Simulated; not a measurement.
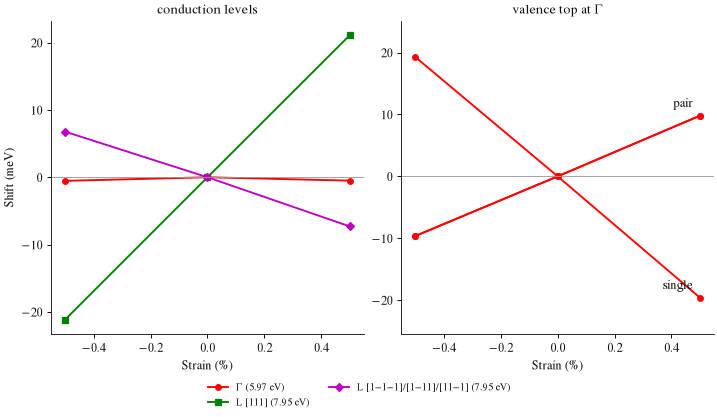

Shifts of the lowest conduction level at the points named, against the centre of the valence top at Γ (unstrained energies in the legend), and the splitting of that top about its centre. Directions are on the cubic axes.

System: rocksalt NaCl, space group Fm-3m, 2 atoms in the primitive cell, in a cell relaxed beforehand; cubic a = 5.608 Å. Here equal engineering shears of ±0.5 % are applied in xy, yz and zx, and the atoms are carried along without relaxing. r2SCAN, all-electron LAPW, no spin polarisation, no spin-orbit coupling, 8×8×8 k mesh.

**How fast does each conduction level move?**

For each 1 % of strain: 0 meV at Γ, +42 meV at L [111] and −14 meV at L [1−1−1]/[1−11]/[11−1].

**What shear deformation potential follows for the L levels?**

For the L levels, with εxy half the engineering shear γ, E[111] − E[others] = (8/3) Ξu εxy = (4/3) Ξu γ. The splitting is +56 meV for γ = 1 %, so Ξu = 4.2 eV.

**How does the valence top split?**

The threefold valence top splits at 58 meV for each 1 % of strain; at positive shear the single level lies below the pair.

LDA, GGA and most meta-GGA functionals understate gaps. Spin-orbit coupling, left out here, splits this threefold top even without strain.

Time and hardware: 3 timed runs behind this (inputs of 2 atoms) took 2.6 to 7.6 s of wall time each, on one thread of AMD EPYC 9R45 (Zen 5). Launch command: `dft run input.yaml --threads 1 --pin off --max-ram 3072MiB --backend cpu --events-out ev --progress --plain --runs-dir out`. The hosts were shared with other jobs. The program was a development build.
